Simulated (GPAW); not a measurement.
## GaAs (P6_3mc): G0W0 on several meshes in GPAW

Aim: the GW shift of GaAs (P6_3mc) against the k mesh.

Program: GPAW 26.7.0. Level of theory: LDA and many-body steps on it, plane waves. Results are calculated unless marked as measured.

## 1. Starting point

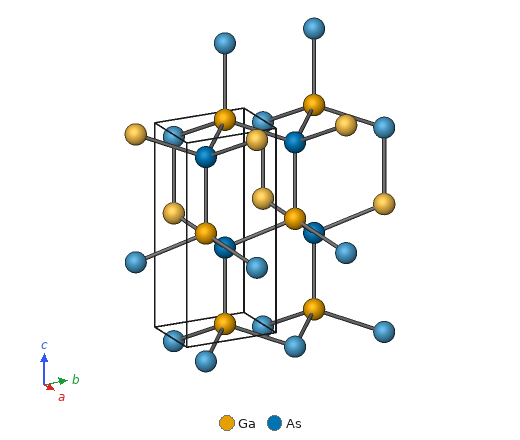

The starting structure, seen slightly off an axis (gallium orange, arsenic blue). 1×2×1 cells are drawn. Some periodic images of atoms are drawn too.

Coordinates:

```xyz
4
Lattice="3.9936 0.0000 0.0000 -1.9968 3.4586 0.0000 0.0000 0.0000 6.5861" Properties=species:S:1:pos:R:3 pbc="T T T"
Ga    0.0000    2.3057    6.5861
Ga    1.9968    1.1529    3.2931
As    0.0000    2.3057    2.4633
As    1.9968    1.1529    5.7564
```

The cell and positions are those that the Materials Project relaxed with its own functionals (PBE, PBE+U or r2SCAN), kept fixed. This is not the form that GaAs usually takes at ambient conditions.

## 2. Empty states on the mesh, 3×3×2 mesh, 594 bands

This step: GPAW 26.7.0; DFT, LDA, plane waves, PAW.

The sums over transitions need many empty states on a uniform mesh; this step solves for them.

Contents of run.py:

```python
import json
import numpy as np
from gpaw.mpi import world
from gpaw import GPAW

calc = GPAW('gs.gpw').fixed_density(kpts={'size': (3, 3, 2), 'gamma': True},
    parallel={'domain': 1, 'band': 1},
    txt='nscf.txt')
calc.diagonalize_full_hamiltonian(nbands=594)
calc.write('full.gpw', mode='all')
res = {}
kpts = calc.get_ibz_k_points()
res['kpts'] = kpts
res['eigenvalues'] = [calc.get_eigenvalues(kpt=k) for k in range(len(kpts))]
res['n_electrons'] = calc.get_number_of_electrons()

if world.rank == 0:
    with open('result.json', 'w') as f:
        json.dump(res, f, default=lambda x: x.tolist())
```

Started as:

```sh
> mpirun -n 4 gpaw python run.py
```

Numbers of over 12 decimals in the logs are rounded to 6 here.

The program printed:

```text
Diagonalizing LCAO Hamiltonian
Converting LCAO to pw mode
convergence criteria:
- Maximum integral of absolute [eigenst]ate change: 4e-08 eV^2 / valence electron
maximum number of iterations: 100

SCF iterations
|iter     |     time |      energy | eigst |  dens |
|iter:   1|  |             | +0.29 |       |
|iter:   2|  |             | -1.47 |       |
|iter:   3|  |             | -3.07 |       |
|iter:   4|  |             | -4.18 |       |
|iter:   5|  |             | -5.43 |       |
|iter:   6|  |             | -6.39 |       |
|iter:   7|  |             | -7.50c|       |
SCF steps: 7
  __  _  _
 | _ |_)|_||  |
 |__||  | ||/\| - 26.7.0

Input parameters:
  mode=PW(ecut=450.000000),
  convergence={'density': 1e-06, 'bands': -3},
  gpts=array([20, 20, 35]),
  kpts=MonkhorstPack(size=(3, 3, 2), gamma=True),
  maxiter=100,
  nbands=16,
  occupations=Occupations(name='fermi-dirac', width=0.001, fixmagmom=False),
  parallel={'domain': 1, 'band': 1},
  xc=XC(name='LDA')
Matrix size: 1967x1967
# Writing to full.gpw (mode='all')
  [... matrices ...]

timing:  # [seconds]
  Total: 18.689  # ━━━━━━━━━━━━━━━━━━━━━━━━━━━━━━━━━━━━━━━━━━━━━━━━━━━━━━━━━━
```

Run time: 24 s. Hardware: 4 MPI ranks of Intel Xeon Platinum 8259CL at 2.50GHz (Skylake/Cascade Lake), shared host; peak memory 1.7 GiB; 96 s of CPU time.

This step gave:

| Item | Value |
| --- | --- |
| gap | 0.3115 eV |
| k of the valence top | 0, 0, 0 |
| k of the conduction bottom | 0, 0, 0 |
| least direct gap | 0.3115 eV |
| k points computed | 6 |
| lowest point of the top converged band, above the valence top | 189.1405 eV |

On this mesh the gap is 0.312 eV.

## 3. 3×3×2

G0W0 replaces the xc potential by the self-energy, built once from these orbitals. Only a window of levels is corrected, while the sums run over the empty bands that the input names.

This step: G0W0 on LDA, plane waves, PAW.

Contents of run.py:

```python
import json
import numpy as np
from gpaw.mpi import world
from gpaw.response.g0w0 import G0W0

gw = G0W0('full.gpw',
    filename='gw',
    kpts=[0],
    bands=(6, 10),
    ecut=60,
    nbands=96,
    integrate_gamma='WS',
    ppa=True)
gw.calculate()
res = {mode: {k: v for k, v in r.items() if k != 'sigma_eskwn'}
       for mode, r in gw.all_results.items()}

if world.rank == 0:
    with open('result.json', 'w') as f:
        json.dump(res, f, default=lambda x: x.tolist())
```

Started as:

```sh
> mpirun -n 4 gpaw python run.py
```

The program printed:

```text
Using integrator: PointIntegrator
FrequencyGridDescriptor(from 0.000+0.000j to 0.000+27.211j eV, 2 points)
Nonperiodic BCs:  [False False False]
Using integrator: PointIntegrator
FrequencyGridDescriptor(from 0.000+0.000j to 0.000+27.211j eV, 2 points)
Nonperiodic BCs:  [False False False]
  ___  _ _ _
 |   || | | |
 | | || | | |
 |__ ||_____|
 |___|

BZ k-points: Symmetries present (total): 6

  [... matrices ...]
18 k-points: 3 x 3 x 2 Monkhorst-Pack grid + [0.000000,0.000000,1/4]
6 k-points in the irreducible part of the Brillouin zone
       k-points in crystal coordinates                weights
   0:     0.00000000    0.00000000    0.00000000          1/18
   1:     0.00000000    0.00000000    0.50000000          1/18
   2:     0.33333333    0.00000000    0.00000000          6/18
   3:     0.33333333    0.00000000    0.50000000          6/18
   4:     0.33333333    0.33333333    0.00000000          2/18
   5:     0.33333333    0.33333333    0.50000000          2/18

Distributing spins, k-points and bands (1 x 1 x 4) over 4 processes
Number of blocks: 1

Quasi particle states:
k-points (IBZ indices): [0]
Band range: (6, 10)
  [... matrices ...]
Computational parameters:
Plane wave cut-off: 60 eV
Number of bands: 96
Coulomb cutoff: None
Broadening: 0.1 eV

fxc modes: GW
Kernel: RPA
Using Godby-Needs plasmon-pole approximation:
  Fitting energy: i*E0, E0 = 1.000 Hartree
Summing all q:

Calculating screened Coulomb potential
No Coulomb truncation
FrequencyGridDescriptor(from 0.000+0.000j to 0.000+27.211j eV, 2 points)
Removing empty qpoint cache files...

Calculating chi0 body with:
    Ground state adapter containing:
    Number of spins: 1
    Number of kpoints: 18
    Number of irreducible kpoints: 6
    Number of completely occupied states: 8
    Number of partially occupied states: 8
    Occupied states memory: 1.708984375 M / cpu

    Linear response parametrization:
    q_c: [0.0, 0.0, 0.0]
    Number of frequency points: 2
    Planewave cutoff: 60.0
    Number of bands: 96
    Number of planewaves: 99
    Broadening (eta): 1e-06
    comm.size: 4
    kncomm.size: 4
    blockcomm.size: 1

    Memory estimate of potentially large arrays:
        chi0_wGG: 0.299103 M / cpu
Integrating chi0 body.

Symmetries of q_c:
    Direct symmetries (Uq -> q): 6
    Indirect symmetries (TUq -> q): 6
In total 12 allowed symmetries.

  [... matrices ...]
6 groups of equivalent kpoints. 66.666667% reduction.

Integral kind: response function
Integrating chi0 head and wings.

Symmetries of q_c:
    Direct symmetries (Uq -> q): 6
    Indirect symmetries (TUq -> q): 6
In total 12 allowed symmetries.

  [... matrices ...]
6 groups of equivalent kpoints. 66.666667% reduction.

Integral kind: response function wings

Calculating chi0 body with:
    Ground state adapter containing:
    Number of spins: 1
    Number of kpoints: 18
    Number of irreducible kpoints: 6
    Number of completely occupied states: 8
    Number of partially occupied states: 8
    Occupied states memory: 1.708984375 M / cpu

[... the further q-points ...]

Results:
f:      Occupation numbers
eps:     KS-eigenvalues [eV]
vxc:     KS vxc [eV]
exx:     Exact exchange [eV]
sigma:   Self-energies [eV]
dsigma:  Self-energy derivatives
Z:       Renormalization factors
qp:      QP-energies [eV]

k-point 0 (0): (0.000, 0.000, 0.000)                GW
band       f     eps     vxc     exx   sigma  dsigma       Z      qp
                                                                   GW
   6   1.000   4.644 -15.253 -16.772   1.710  -0.268   0.789   4.795
   7   1.000   4.644 -15.253 -16.772   1.710  -0.268   0.789   4.795
   8   0.000   4.956 -16.677 -11.890  -3.123  -0.257   0.795   6.279
   9   0.000   5.239 -13.847  -9.165  -3.495  -0.256   0.796   6.184
```

Elapsed: 15 s, on 4 MPI ranks; peak memory 1.1 GiB.

This step gave:

```
G0W0 gap on the points computed              : 1.389 eV
least direct G0W0 gap on the computed points : 1.389 eV
Z at the valence top                         : 0.7887
Z at the conduction bottom                   : 0.7960
starting gap on the mesh                     : 0.3115 eV
k of the valence top                         : 0, 0, 0
k of the conduction bottom                   : 0, 0, 0
```

The gap on the mesh goes from 0.31 eV to 1.39 eV, a correction of +1.08 eV.

## 4. Empty states on the mesh, 6×6×4 mesh, 106 bands

This step: DFT, LDA, plane waves, PAW.

Contents of run.py:

```python
import json
import numpy as np
from gpaw.mpi import world
from gpaw import GPAW

calc = GPAW('gs.gpw').fixed_density(kpts={'size': (6, 6, 4), 'gamma': True},
    nbands=123,
    convergence={'bands': 106},
    txt='nscf.txt')
calc.write('full.gpw', mode='all')
res = {}
kpts = calc.get_ibz_k_points()
res['kpts'] = kpts
res['eigenvalues'] = [calc.get_eigenvalues(kpt=k) for k in range(len(kpts))]
res['n_electrons'] = calc.get_number_of_electrons()

if world.rank == 0:
    with open('result.json', 'w') as f:
        json.dump(res, f, default=lambda x: x.tolist())
```

Started as:

```sh
> mpirun -n 4 gpaw python run.py
```

The program printed:

```text
Diagonalizing LCAO Hamiltonian
Converting LCAO to pw mode
convergence criteria:
- Maximum integral of absolute [eigenst]ate change: 4e-08 eV^2 / valence electron
maximum number of iterations: 100

SCF iterations
|iter     |     time |      energy | eigst |  dens |
|iter:   1|  |             | +4.23 |       |
|iter:   2|  |             | +3.02 |       |
|iter:   3|  |             | +1.92 |       |
[...]
|iter:  12|  |             | -6.56 |       |
|iter:  13|  |             | -7.03 |       |
|iter:  14|  |             | -7.51c|       |
SCF steps: 14
  __  _  _
 | _ |_)|_||  |
 |__||  | ||/\| - 26.7.0

Input parameters:
  mode=PW(ecut=450.000000),
  convergence={'bands': 106},
  gpts=array([20, 20, 35]),
  kpts=MonkhorstPack(size=(6, 6, 4), gamma=True),
  maxiter=100,
  nbands=123,
  occupations=Occupations(name='fermi-dirac', width=0.001, fixmagmom=False),
  parallel={},
  xc=XC(name='LDA')
# Writing to full.gpw (mode='all')
  [... matrices ...]

timing:  # [seconds]
  Total: 0.124  # ━━━━━━━━━━━━━━━━━━━━━━━━━━━━━━━━━━━━━━━━━━━━━━━━━━━━━━━━━━━
```

Run time: 45 s. Hardware: 4 MPI ranks; peak memory 0.83 GiB.

Numbers from this step:

```yaml
gap: 0.3115 eV
k_of_the_valence_top: 0, 0, 0
k_of_the_conduction_bottom: 0, 0, 0
least_direct_gap: 0.3115 eV
k_points_computed: 24
lowest_point_of_the_top_converged_band_above_the_valence_top: 49.65 eV
```

On this mesh the gap is 0.312 eV.

## 5. 6×6×4

This step: G0W0 on LDA, plane waves, PAW.

Contents of run.py:

```python
import json
import numpy as np
from gpaw.mpi import world
from gpaw.response.g0w0 import G0W0

gw = G0W0('full.gpw',
    filename='gw',
    kpts=[0],
    bands=(6, 10),
    ecut=60,
    nbands=96,
    integrate_gamma='WS',
    ppa=True)
gw.calculate()
res = {mode: {k: v for k, v in r.items() if k != 'sigma_eskwn'}
       for mode, r in gw.all_results.items()}

if world.rank == 0:
    with open('result.json', 'w') as f:
        json.dump(res, f, default=lambda x: x.tolist())
```

Started as:

```sh
> mpirun -n 4 gpaw python run.py
```

The program printed:

```text
Using integrator: PointIntegrator
FrequencyGridDescriptor(from 0.000+0.000j to 0.000+27.211j eV, 2 points)
Nonperiodic BCs:  [False False False]
Using integrator: PointIntegrator
FrequencyGridDescriptor(from 0.000+0.000j to 0.000+27.211j eV, 2 points)
Nonperiodic BCs:  [False False False]
  ___  _ _ _
 |   || | | |
 | | || | | |
 |__ ||_____|
 |___|

BZ k-points: Symmetries present (total): 6

  [... matrices ...]
144 k-points: 6 x 6 x 4 Monkhorst-Pack grid + [1/12,1/12,1/8]
24 k-points in the irreducible part of the Brillouin zone
       k-points in crystal coordinates                weights
   0:     0.00000000    0.00000000    0.00000000          1/144
   1:     0.00000000    0.00000000    0.25000000          2/144
   2:     0.00000000    0.00000000    0.50000000          1/144
[...]
9:     0.33333333   -0.16666667    0.50000000          6/144
          ...
  23:     0.50000000    0.50000000    0.50000000          3/144

Distributing spins, k-points and bands (1 x 1 x 4) over 4 processes
Number of blocks: 1

Quasi particle states:
k-points (IBZ indices): [0]
Band range: (6, 10)
  [... matrices ...]
Computational parameters:
Plane wave cut-off: 60 eV
Number of bands: 96
Coulomb cutoff: None
Broadening: 0.1 eV

fxc modes: GW
Kernel: RPA
Using Godby-Needs plasmon-pole approximation:
  Fitting energy: i*E0, E0 = 1.000 Hartree
Summing all q:

Calculating screened Coulomb potential
No Coulomb truncation
FrequencyGridDescriptor(from 0.000+0.000j to 0.000+27.211j eV, 2 points)
Removing empty qpoint cache files...

Calculating chi0 body with:
    Ground state adapter containing:
    Number of spins: 1
    Number of kpoints: 144
    Number of irreducible kpoints: 24
    Number of completely occupied states: 8
    Number of partially occupied states: 8
    Occupied states memory: 1.708984375 M / cpu

    Linear response parametrization:
    q_c: [1.3877787807814457e-17, 1.3877787807814457e-17, 0.0]
    Number of frequency points: 2
    Planewave cutoff: 60.0
    Number of bands: 96
    Number of planewaves: 99
    Broadening (eta): 1e-06
    comm.size: 4
    kncomm.size: 4
    blockcomm.size: 1

    Memory estimate of potentially large arrays:
        chi0_wGG: 0.299103 M / cpu
Integrating chi0 body.

Symmetries of q_c:
    Direct symmetries (Uq -> q): 6
    Indirect symmetries (TUq -> q): 6
In total 12 allowed symmetries.

  [... matrices ...]
24 groups of equivalent kpoints. 83.333333% reduction.

Integral kind: response function
Integrating chi0 head and wings.

Symmetries of q_c:
    Direct symmetries (Uq -> q): 6
    Indirect symmetries (TUq -> q): 6
In total 12 allowed symmetries.

  [... matrices ...]
24 groups of equivalent kpoints. 83.333333% reduction.

Integral kind: response function wings

Calculating chi0 body with:
    Ground state adapter containing:
    Number of spins: 1
    Number of kpoints: 144
    Number of irreducible kpoints: 24
    Number of completely occupied states: 8
    Number of partially occupied states: 8
[... the further q-points ...]

Results:
f:      Occupation numbers
eps:     KS-eigenvalues [eV]
vxc:     KS vxc [eV]
exx:     Exact exchange [eV]
sigma:   Self-energies [eV]
dsigma:  Self-energy derivatives
Z:       Renormalization factors
qp:      QP-energies [eV]

k-point 0 (0): (0.000, 0.000, 0.000)                GW
band       f     eps     vxc     exx   sigma  dsigma       Z      qp
                                                                   GW
   6   1.000   4.644 -15.253 -16.259   1.252  -0.276   0.784   4.837
   7   1.000   4.644 -15.253 -16.259   1.252  -0.276   0.784   4.837
   8   0.000   4.956 -16.677 -12.539  -2.501  -0.261   0.793   6.255
   9   0.000   5.239 -13.847  -9.762  -2.969  -0.260   0.793   6.124
```

Wall time 2.7 min (4 MPI ranks); peak memory 1.4 GiB.

Numbers from this step:

```yaml
g0w0_gap_on_the_points_computed: 1.287 eV
least_direct_g0w0_gap_on_the_computed_points: 1.287 eV
z_at_the_valence_top: 0.7838
z_at_the_conduction_bottom: 0.7934
starting_gap_on_the_mesh: 0.3115 eV
k_of_the_valence_top: 0, 0, 0
k_of_the_conduction_bottom: 0, 0, 0
```

Against G0W0 in GPAW (3×3×2 mesh, 96 bands, screening to 60 eV, Godby-Needs plasmon pole), the gap moves by −0.102 eV.

## 6. Side by side

Times are wall times on 4 MPI ranks of Intel Xeon Platinum 8259CL at 2.50GHz (Skylake/Cascade Lake), shared host, good to a factor of about two.

| run | mesh | bands | screening cutoff (eV) | DFT gap (eV) | gap on the mesh (eV) | direct (eV) | time |
| --- | --- | --- | --- | --- | --- | --- | --- |
| 3×3×2 | 3×3×2 | 96 | 60 | 0.312 | 1.389 | 1.389 | 15 s |
| 6×6×4 | 6×6×4 | 96 | 60 | 0.312 | 1.287 | 1.287 | 2.7 min |

## 7. Summary of results

```json
{
 "3×3×2": "1.389 eV",
 "6×6×4": "1.287 eV",
 "known limits": "not at the basis limit; no spin-orbit coupling; coarse k mesh"
}
```

6×6×4: −0.102 eV against 3×3×2. Bands and cutoff are finite, so the gap is not at the basis limit. The miss can reach some tenths of an eV and take either sign; the mesh is an error of its own. These stock PAW sets were not made for GW; the filled d or f shell of As and Ga lies in the frozen core, which bears on start and correction. In the G0W0 runs levels were corrected at 1 k point alone, so a gap called «on the mesh» is the least over those, and an edge elsewhere would be missed. The 3×3×2 mesh is coarse for this cell, which bears on the long-range parts of exchange and screening. The many-body steps are scalar-relativistic: spin-orbit coupling is not in them.

[Paths, hosts, dates, memory and timing lines, banners, echoed tables and standing remarks are left out of the program output.]

[Logs are printed without paths, hosts, clocks, repeated set-up lines and the standing remarks that a program may print on its own settings, such as how far it seeks lower states.]

[Runs of the session that timed out or met a known fault of the program may be left out.]

[Hosts, paths, dates, database ids (printed as entryN), source tags and the programs' standing remarks are cut or masked in the printed files.]
